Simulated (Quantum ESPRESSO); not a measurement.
# Phonon dispersion of MgS

Niningerite (MgS, space group Fm3̄m, No. 225); a = 5.132 Å. Frequencies computed with LDA in Quantum ESPRESSO from force constants that density-functional perturbation theory gave on 4 × 4 × 4 wavevectors (a plane-wave cutoff of 1252 eV and 8 × 8 × 8 k-points), at the computed lattice constants. The density of states is smoothed a little.

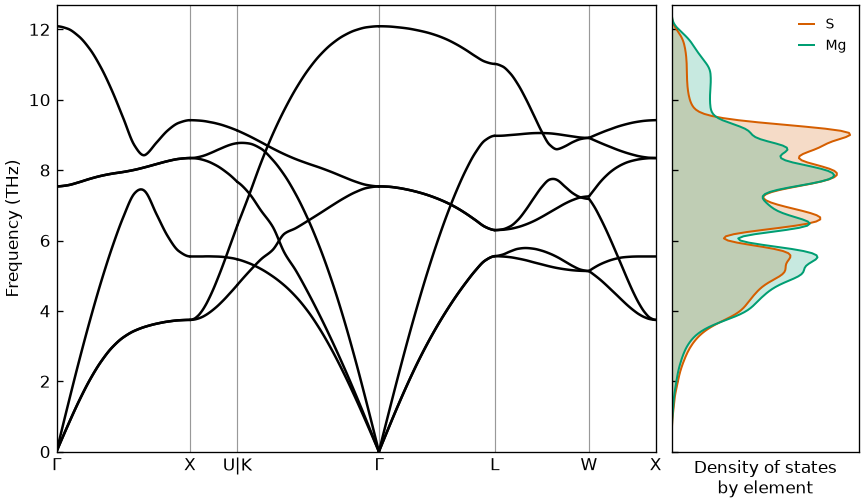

Six branches are drawn, three for each of the two atoms of the primitive cell. The top of the dispersion is 12.09 THz, reached at Γ. Half of the modes lie below 6.96 THz. The slopes of the acoustic branches next to Γ give speeds of sound towards X of 4.5 km/s for the two transverse waves and 7.9 km/s for the longitudinal one. Along Γ–X, for example, the two lowest branches coincide: they are the transverse acoustic pair, which reaches 3.74 THz at X. At 300 K the thermal energy kT corresponds to 6.25 THz; the harmonic heat capacity then reaches 90 % of the classical 3R per mole of atoms.

| point | frequencies (THz) |
| --- | --- |
| Γ | 0.00 (3×), 7.54 (2×), 12.09 |
| X | 3.74 (2×), 5.55, 8.34 (2×), 9.42 |
| U, K | 4.74, 5.47, 6.42, 7.67, 8.77, 9.13 |
| L | 5.56 (2×), 6.30 (2×), 8.98, 11.02 |
| W | 5.13 (2×), 7.18, 7.25, 8.92 (2×) |

Measured cost of this study's runs, whether or not they are used above (LDA, MgS, 2 atoms, k-mesh 8×8×8, cutoff 92 Ry), on shared hosts:

| program | run | q-mesh | hardware | wall time |
| --- | --- | --- | --- | --- |
| Quantum ESPRESSO's pw.x | SCF | – | 4 MPI ranks of Intel Xeon at 2.70GHz | 14 s |
| Quantum ESPRESSO's ph.x | phonons by linear response | 4×4×4 | 4 MPI ranks of Intel Xeon at 2.70GHz | 58 min |
| Quantum ESPRESSO's matdyn.x | phonon dispersion | 4×4×4 | 1 thread of Intel Xeon at 2.70GHz | 0.78 s |

Each time is that of one step. Some steps read the files of earlier runs, which need not all be listed here.

[This study's Quantum ESPRESSO runs used version 7.5.]
